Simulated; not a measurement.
## AlN (F-43m):Al_i (6-fold void), thermodynamic levels from a 54-atom cell

Wanted: the transition levels of a self-interstitial in AlN (F-43m), from a cell of 54 host atoms with 1 Al put in.

Calculated with an electronic-structure code; place-levels on r2SCAN runs: charge-transition levels and formation energies with image-charge correction and potential alignment at the atomic sites; PAW set soft_1.

## (1) The structure

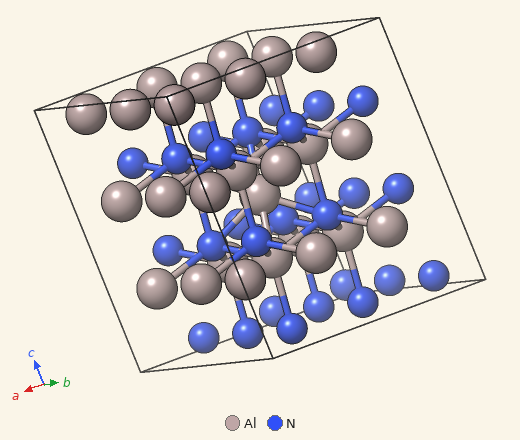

The starting structure, seen from a free direction (aluminium light grey, nitrogen blue). Bonds to atoms that aren't drawn are left out.

The cell holds 55 atoms: 28 Al and 27 N. Cell: a = 9.269 Å, b = 9.269 Å, c = 9.269 Å, α = 60.0°, β = 60.0°, γ = 60.0°. It derives from AlN (space group F-43m). Nearest the centre at fractional (0.875, 0.208, 0.208): Al55 at 0.00 Å, N2 at 1.81 Å, Al3 at 1.81 Å, Al7 at 1.81 Å, N44 at 1.81 Å, N40 at 1.81 Å, Al45 at 1.81 Å, N38 at 2.84 Å.

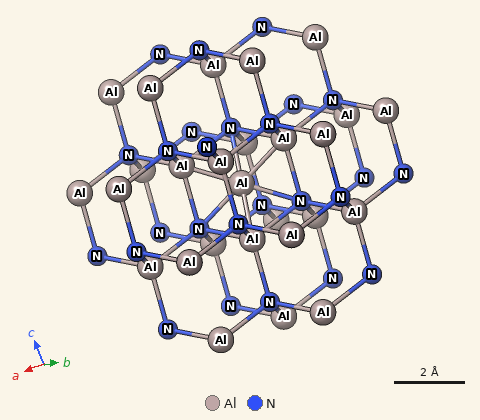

The atoms within 5 Å of the centre.

Structure file:

```xyz
55
Lattice="0.0000 6.5542 6.5542 6.5542 0.0000 6.5542 6.5542 6.5542 0.0000" Properties=species:S:1:pos:R:3 pbc="T T T"
Al    0.0000    0.0000    0.0000
N     1.0924    1.0924    1.0924
Al    2.1847    2.1847    0.0000
N     3.2771    3.2771    1.0924
Al    4.3695    4.3695    0.0000
N     5.4618    5.4618    1.0924
Al    2.1847    0.0000    2.1847
N     3.2771    1.0924    3.2771
Al    4.3695    2.1847    2.1847
N     5.4618    3.2771    3.2771
Al    6.5542    4.3695    2.1847
N     7.6466    5.4618    3.2771
Al    4.3695    0.0000    4.3695
N     5.4618    1.0924    5.4618
Al    6.5542    2.1847    4.3695
N     7.6466    3.2771    5.4618
Al    8.7389    4.3695    4.3695
N     9.8313    5.4618    5.4618
Al    0.0000    2.1847    2.1847
N     1.0924    3.2771    3.2771
Al    2.1847    4.3695    2.1847
N     3.2771    5.4618    3.2771
Al    4.3695    6.5542    2.1847
N     5.4618    7.6466    3.2771
Al    2.1847    2.1847    4.3695
N     3.2771    3.2771    5.4618
Al    4.3695    4.3695    4.3695
N     5.4618    5.4618    5.4618
Al    6.5542    6.5542    4.3695
N     7.6466    7.6466    5.4618
Al    4.3695    2.1847    6.5542
N     5.4618    3.2771    7.6466
Al    6.5542    4.3695    6.5542
N     7.6466    5.4618    7.6466
Al    8.7389    6.5542    6.5542
N     9.8313    7.6466    7.6466
Al    0.0000    4.3695    4.3695
N     1.0924    5.4618    5.4618
Al    2.1847    6.5542    4.3695
N     3.2771    7.6466    5.4618
Al    4.3695    8.7389    4.3695
N     5.4618    9.8313    5.4618
Al    2.1847    4.3695    6.5542
N     3.2771    5.4618    7.6466
Al    4.3695    6.5542    6.5542
N     5.4618    7.6466    7.6466
Al    6.5542    8.7389    6.5542
N     7.6466    9.8313    7.6466
Al    4.3695    4.3695    8.7389
N     5.4618    5.4618    9.8313
Al    6.5542    6.5542    8.7389
N     7.6466    7.6466    9.8313
Al    8.7389    8.7389    8.7389
N     9.8313    9.8313    9.8313
Al    2.7309    7.1004    7.1004
```

The host's dielectric constants go in as inputs: 4.64 for the electrons alone, 8.51 with the ions, computed on the host (DFPT, PBEsol, on the r2SCAN cell), and a cell off the functional's own equilibrium shifts the ionic part.

The cell's shortest repeat is 9.3 Å.

## (2) What was run first

A transition level is the Fermi level at which two charge states cost the same, so each charge needs its own total energy, at its own relaxed structure.

Random displacements of about 0.05 Å break the site symmetry at the start, so that the relaxation can reach a distorted minimum if there is one. Forces are taken at one point at (¼, ¼, ¼). The cell holds 1 electron fewer than the neutral one, with a uniform background that keeps it neutral on the whole.

The sampling was tested on the host first: at the k-points planned (1x1x1 shifted 0.25 0.25 0.25) its energy lies 0.045 eV an atom from the dense-mesh value, so the final energies take a denser sampling.

One of the inputs; charge, spin and start change from state to state.

Input file qp1.relax/input.yaml:

```yaml
crystal:
  lattice:
    - [0.0, 2.18472995, 2.18472995]
    - [2.18472995, 0.0, 2.18472995]
    - [2.18472995, 2.18472995, 0.0]
  atoms:
    - { symbol: Al, position: [0.0, 0.0, 0.0] }
    - { symbol: "N", position: [0.25, 0.25, 0.25] }
  supercell: [3, 3, 3]
  defects:
    - { interstitial: { symbol: Al, position: [0.875, 0.208333, 0.208333] } }
total_charge: 1
basis:
  ecutwfc: 500
  xc_grid: 2
hamiltonian:
  xc: r2scan
  pseudopotentials: { kind: paw, paw: { folder: soft_1 } }
kpoints:
  mp_grid: { grid: [1, 1, 1], shift: [0.25, 0.25, 0.25] }
scf:
  occupations: { method: fixed }
  max_iter: 100
output:
  forces: true
  charged_corrections: { epsilon: 4.64, static_epsilon: 8.51 }
relax:
  f_tol: 0.02
  max_steps: 80
  random_displacement: { amplitude: 0.05, seed: 7006 }
checkpoint:
  write: "../qp1.relax.run"
  compress: false
  write_wavefunctions: true
  write_every: 100000
```

Run with:

```bash
$ dft run input.yaml --threads 4 --pin off --max-ram 7536MiB --backend cpu --events-out ev --progress --plain --runs-dir out
```

Defect states can disperse in a cell of this size, so the energy is taken again at a 2×2×2 shifted mesh, on the relaxed structure.

The run of this state that the levels use, under r2SCAN:

Input file qp1.point/input.yaml:

```yaml
crystal:
  checkpoint: "../qp1.relax.run"
  host: checkpoint
total_charge: 1
basis:
  ecutwfc: 500
  xc_grid: 2
hamiltonian:
  xc: r2scan
  pseudopotentials: { kind: paw, paw: { folder: soft_1 } }
kpoints:
  mp_grid: { grid: [2, 2, 2], shift: [0.5, 0.5, 0.5] }
scf:
  occupations: { method: fermi_dirac, width: 0.01 }
  max_iter: 100
output:
  forces: true
  eigenvalues: true
  charged_corrections:
    epsilon: 4.64
    static_epsilon: 8.51
    defect_position: [0.875, 0.208333, 0.208333]
  eigenstates: { localisation: true }
  populations: true
  band_densities: [{ bands: [v1, v1] }, { bands: [c1, c1] }]
  write_density: true
  write_potential: true
  volumetric_format: npy
  elf: true
checkpoint:
  read: "../qp1.relax.run"
  write: "../qp1.point.run"
  compress: false
  write_wavefunctions: false
  write_every: 100000
```

Relaxations under r2SCAN at one point at (¼, ¼, ¼); times on 4 threads of Arm Neoverse V1, shared host:

```csv
charge,moment (μB),occupations,outcome,steps,largest displacement against the far atoms (Å),time
0,1,fixed,converged,14,0.75,4.4 min
+1,0,fixed,converged,13,0.83,92 s
+2,1,fixed,converged,11,0.88,3.4 min
+3,0,fixed,converged,12,0.94,90 s
+1,2,fixed,converged,11,0.90,3.4 min
```

Single points under r2SCAN at a 2×2×2 shifted mesh; times on 4 threads of Arm Neoverse V1, shared host:

```
charge  moment (μB)  occupations    outcome     time
     0            1  fermi-dirac  converged    2 min
    +1            0  fermi-dirac  converged     51 s
    +2            1  fermi-dirac  converged  2.3 min
    +3            0  fermi-dirac  converged     35 s
    +1            2  fermi-dirac  converged  2.4 min
```

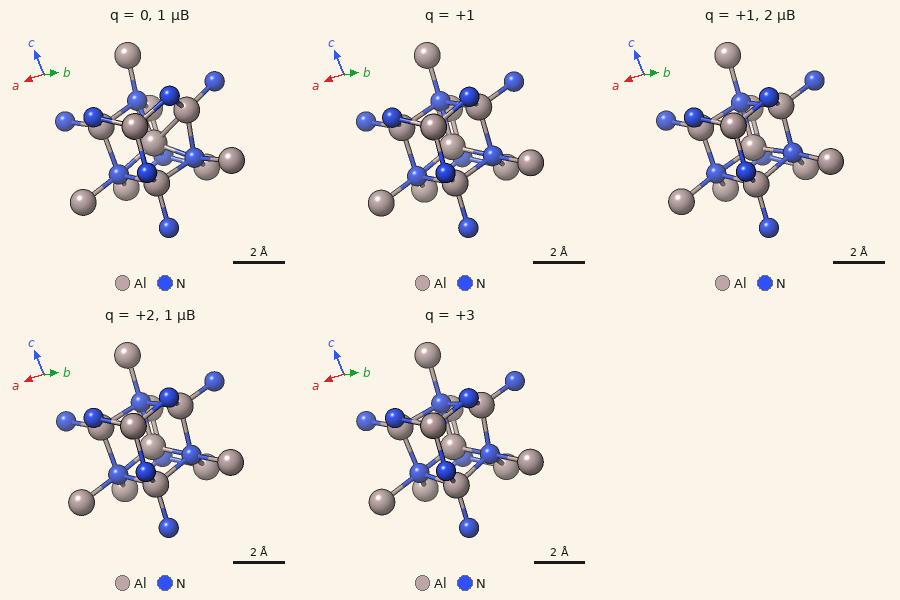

The structures near the centre after relaxation with r2SCAN, by charge.

Distances (Å) from Al55 to the nearest atoms after relaxation with r2SCAN:

```csv
charge,moment (μB),1.,2.,3.,4.,5.,6.
0,1,N 1.83,N 1.88,N 1.91,N 1.95,Al 2.29,Al 2.30
+1,0,N 1.87,N 1.87,N 1.87,N 1.88,Al 2.28,Al 2.28
+1,2,N 1.86,N 1.86,N 1.87,N 1.87,Al 2.28,Al 2.37
+2,1,N 1.84,N 1.84,N 1.84,N 1.85,Al 2.34,Al 2.34
+3,0,N 1.81,N 1.81,N 1.81,N 1.81,Al 2.41,Al 2.41
```

## (3) Levels against the band edges, r2SCAN

A charged cell interacts with its images and the background, and its potential has another zero than the host's. place-levels removes the first by a point-charge model, screened by the static dielectric constant since the ions have relaxed around the charge, and the second by comparing potentials at atoms far from the defect.

The host is a run of the defect-free crystal in the same cutoffs, grids and k-points, so that basis and sampling errors cancel in part in the differences. The host is run in a cell of 2 atoms on a matching mesh. Its band edges are searched through the zone by a band path, so the gap is smaller than, or equal to, that on the mesh. Chemical potentials are energies per atom of Al (fcc), run with the same functional and cutoff.

Input file levels.point.yaml:

```yaml
host:
  run: host.point.run
states: [q0_M1.point.run, qp1.point.run, qp2_M1.point.run, qp3.point.run, qp1_M2.point.run]
geometry_from:
  q0_M1.point.run: q0_M1.relax.run
  qp1.point.run: qp1.relax.run
  qp2_M1.point.run: qp2_M1.relax.run
  qp3.point.run: qp3.relax.run
  qp1_M2.point.run: qp1_M2.relax.run
  host.point.run: host.relax.run
chemical_potentials:
  Al:
    energy: -540.418346
    dataset: <sha256 of the dataset>
epsilon: 4.64
static_epsilon: 8.51
vertical:
  - { from: qp1.point.run, to: qp1.point_neutral.run }
  - { from: qp2_M1.point.run, to: qp2_M1.point_neutral.run }
  - { from: qp3.point.run, to: qp3.point_neutral.run }
  - { from: qp1_M2.point.run, to: qp1_M2.point_neutral.run }
```

Run with:

```bash
$ dft place-levels levels.point.yaml -- --threads 4 --pin off --max-ram 7536MiB
```

Numbers of over 12 decimals in the logs are rounded to 6 here.

Output:

```text
[... repeated set-up lines and file paths are left out, and long positions are rounded to six places ...]
(+3/+2) 3.055 eV above the valence edge, 0.863 eV under the conduction edge
(+2/+1) 3.654 eV above the valence edge, 0.264 eV under the conduction edge
(+1/0) 4.209 eV above the valence edge, in the conduction band
formation energy of charge +3: -1.096 eV with the Fermi level at the valence edge
formation energy of charge +2: +1.960 eV with the Fermi level at the valence edge
formation energy of charge +1: +5.614 eV with the Fermi level at the valence edge
formation energy of charge 0: +9.822 eV with the Fermi level at the valence edge
vertical +1 to 0: no energy, since no alignment is typed
  the change from vertical[0].from (qp1.point.run) to vertical[0].to (qp1.point_neutral.run): by its potential at epsilon 4.64 it stands at 0.790 0.123 0.123, with an rms radius of about 4.0 Å (2.3 2.3 2.3 Å across the planes of the cell's vectors); [...]
vertical +2 to 0: no energy, since no alignment is typed
  the change from vertical[1].from (qp2_M1.point.run) to vertical[1].to (qp2_M1.point_neutral.run): by its potential at epsilon 4.64 it stands at 0.805 0.138 0.137, with an rms radius of about 4.1 Å (2.4 2.4 2.4 Å across the planes of the cell's vectors); [...]
vertical +3 to 0: no energy, since no alignment is typed
  the change from vertical[2].from (qp3.point.run) to vertical[2].to (qp3.point_neutral.run): by its potential at epsilon 4.64 it stands at 0.744 0.077 0.077, with an rms radius of about 4.3 Å (2.5 2.5 2.5 Å across the planes of the cell's vectors); [...]
vertical +1 to 0: no energy, since no alignment is typed
  the change from vertical[3].from (qp1_M2.point.run) to vertical[3].to (qp1_M2.point_neutral.run): by its potential at epsilon 4.64 it stands at 0.729 0.063 0.122, with an rms radius of about 4.6 Å (2.7 2.7 2.6 Å across the planes of the cell's vectors); [...]
  edges by r2scan, gap 3.918 eV; the host is sampled to repeats of 18.54 Å
  the defect's cells are sampled to repeats of 18.54 Å, like sampling
  charge +3: -25629.4506 eV with its correction of +3.337 eV, at epsilon 8.51, aligned at sites: +0.2247 eV, mean over 16 atomic sites at or beyond 4.63 Å from the defect at [0.8750, 0.2083, 0.2083], with +0.000000 for the charge's moments and without [...]
  charge +2: -25619.6944 eV with its correction of +1.729 eV, at epsilon 8.51, aligned at sites: +0.2724 eV, mean over 16 atomic sites at or beyond 4.63 Å from the defect at [0.8750, 0.2083, 0.2083], with +0.000000 for the charge's moments and without [...]
  charge +1: -25609.3397 eV with its correction of +0.593 eV, at epsilon 8.51, aligned at sites: +0.2974 eV, mean over 16 atomic sites at or beyond 4.63 Å from the defect at [0.8750, 0.2083, 0.2083], with +0.000000 for the charge's moments and without [...]
  charge 0: +0.000 eV for its dipole among its images, +0.000 omitted
  charge +1: states[4] (qp1_M2.point.run) stands 0.116 eV higher, with a moment of 2.00 μB against 0.00
  of states[3] (qp3.point.run): how wide its charge is, is not read beside other atoms or cores, and a band state would take no correction. [...]
  of states[2] (qp2_M1.point.run): how wide its charge is, is not read beside other atoms or cores, and a band state would take no correction. [...]
  of states[1] (qp1.point.run): how wide its charge is, is not read beside other atoms or cores, and a band state would take no correction. [...]
  of states[0] (q0_M1.point.run): stability_check_not_made
  of states[4] (qp1_M2.point.run): how wide its charge is, is not read beside other atoms or cores, and a band state would take no correction. [...]
  of vertical[0].from (qp1.point.run): it parts from the run at its places by a charge that spreads by about 2.3 Å along one vector (1.3 Å or more is wide), by its potential at epsilon 4.64, taken for that of held ions (one typed too small widens it), where [...]
  vertical[0].to (qp1.point_neutral.run): levels filled in part (TS 0.003 eV): its energy is of no whole electron's
  of vertical[0].to (qp1.point_neutral.run): its moments are held at its close (magnetization.spin_locking), by a field of 0.056 eV a Bohr magneton, and its energy and levels are of the state that this holds: a run that lets them go can end lower; [...]
  of vertical[1].from (qp2_M1.point.run): stability_check_not_made; [...]
  of vertical[1].to (qp2_M1.point_neutral.run): its moments are held at its close (magnetization.spin_locking), by a field of 0.034 eV a Bohr magneton, and its energy and levels are of the state that this holds: a run that lets them go can end lower; [...]
  of vertical[2].from (qp3.point.run): it parts from the run at its places by a charge that spreads by about 2.5 Å along one vector (1.3 Å or more is wide), by its potential at epsilon 4.64, taken for that of held ions (one typed too small widens it), where [...]
  vertical[2].to (qp3.point_neutral.run): levels filled in part (TS 0.007 eV): its energy is of no whole electron's
  of vertical[2].to (qp3.point_neutral.run): its moments are held at its close (magnetization.spin_locking), by a field of 0.012 eV a Bohr magneton, and its energy and levels are of the state that this holds: a run that lets them go can end lower; [...]
  of vertical[3].from (qp1_M2.point.run): its moments are held at its close (magnetization.spin_locking), by a field of 0.082 eV a Bohr magneton, and its energy and levels are of the state that this holds: a run that lets them go can end lower; [...]
  of vertical[3].to (qp1_M2.point_neutral.run): stability_check_not_made
```

The job ended after 0.65 s (4 threads of Arm Neoverse V1, shared host).

Under r2SCAN the gap is 3.92 eV, (+3/+2) 3.06, (+2/+1) 3.65, (+1/0) 4.21 (outside the gap) eV.

Levels between the charges placed, in eV above the valence top:

|  | gap (eV) | (+3/+2) | (+2/+1) | (+1/0) |
| --- | --- | --- | --- | --- |
| r2SCAN | 3.92 | 3.06 | 3.65 | 4.21 |

Corrections by state:

```csv
charge,moment (μB),image terms and alignment (eV),band filling (eV),ε used,"over the lowest of its charge, as the program ranks them, band filling apart (eV)"
+3,0.0,3.337,-,8.51,0.000
+2,1.0,1.729,-,8.51,0.000
+1,0.0,0.593,-,8.51,0.000
0,1.0,0.000,-,-,0.000
+1,2.0,0.607,-,8.51,0.116
```

The charged structures listed were also run neutral, and place-levels reads from each pair, by the potential or the spins, how wide the charge is by which they differ; that can be the carrier of either run.

```
charge  rms radius (Å)  spread where it is widest against the cell (Å)  wide from (Å)  reading
    +3             4.3                                            2.49           1.31     wide
    +2             4.1                                            2.36           1.31     wide
    +1             4.0                                            2.31           1.31     wide
```

The neutral runs of these pairs need not share the spin of the lowest neutral state, and very wide values only mean spread over the cell.

From the program's caveats on the states, each cut to its opening words:

- charge +3, +2 (1 μB), +1, +1 (2 μB): how wide its charge is, is not read beside other atoms or cores, and a band state would take no correction
- charge +3: its alignment with the host at atomic sites is doubtful: the mean over the far sites moves by -0.0842 eV from their farther parts to their nearer, more than [...]
- charge +3: the far atoms show a dipole or second moment of the defect's charge, for which the correction takes or leaves out 0.429 eV: further moments aren't read, and [...]
- charge +2 (1 μB): its alignment with the host at atomic sites is doubtful: the mean over the far sites moves by -0.0744 eV from their farther parts to their nearer, more than [...]
- charge +2 (1 μB): the host's ions (past the first shell or, of a walk that freed a part, those that it held) aren't shown at rest: they stand up to 0.213 Å off their sites, 1.62 [...]
- charge +2 (1 μB), 0 (1 μB), +1 (2 μB): flagged: stability check not made
- charge +1: the host's ions (past the first shell or, of a walk that freed a part, those that it held) aren't shown at rest: they stand up to 0.211 Å off their sites, 2.96 [...]
- charge +1 (2 μB): its alignment with the host at atomic sites is doubtful: the mean over the far sites moves by -0.0521 eV from their farther parts to their nearer, more than [...]
- charge +1 (2 μB): the host's ions (past the first shell or, of a walk that freed a part, those that it held) aren't shown at rest: they stand up to 0.209 Å off their sites, 2.93 [...]
- charge +1 (2 μB): its moments are held at its close (magnetization.spin_locking), by a field of 0.082 eV a Bohr magneton, and its energy and levels are of the state that this [...]

Chemical potentials of the elements' reference phases, run alike. Formation energy by charge state (elemental references; gap 3.92 eV):

```
charge  at valence top (eV)  at conduction bottom (eV)  correction included (eV)
    +3                -1.10                      10.66                      3.34
    +2                 1.96                       9.80                      1.73
    +1                 5.61                       9.53                      0.59
     0                 9.82                       9.82                      0.00
```

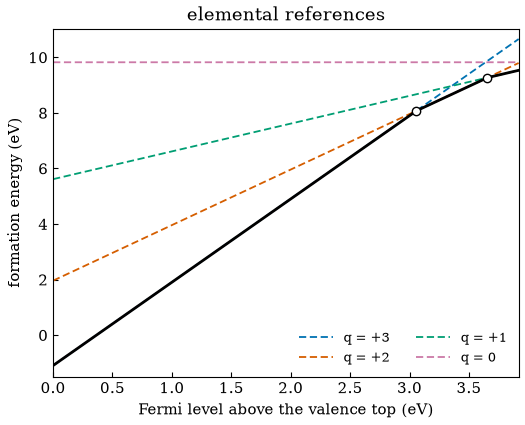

Formation energy against Fermi level; the thick line follows the lowest charge state and circles mark the transition levels.

Charge transition levels, in eV, zero at the valence-band top of the host:

```csv
,conduction bottom,valence top
Al_i (6-fold void),3.92,0.00
```

```
                      level  energy (eV)
Al_i (6-fold void)  (+3/+2)         3.06
Al_i (6-fold void)  (+2/+1)         3.65
Al_i (6-fold void)   (+1/0)         4.21
```

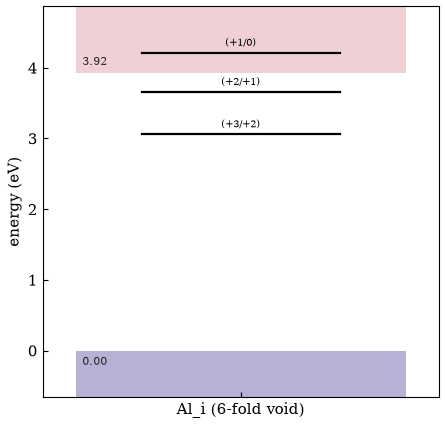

Charge transition levels. Shaded: valence and conduction bands.

(Continued in part 2 of 2.)

[Logs are printed without paths, hosts, clocks, repeated set-up lines and the standing remarks that a program may print on its own settings, such as how far it seeks lower states.]

[Hosts, paths, dates, database ids (printed as entryN), source tags and the programs' standing remarks are cut or masked in the printed files.]

[Where a table of states has a column of steps, it counts the stored structures, which are thinned; the runs took as many ionic steps or more.]

[A defect's name tells the site on which it was built; relaxed atoms can leave that site.]

[For some hosts the program warned that the k-mesh of the response run may be too coarse for force constants and the static dielectric constant; such warnings are not shown here.]
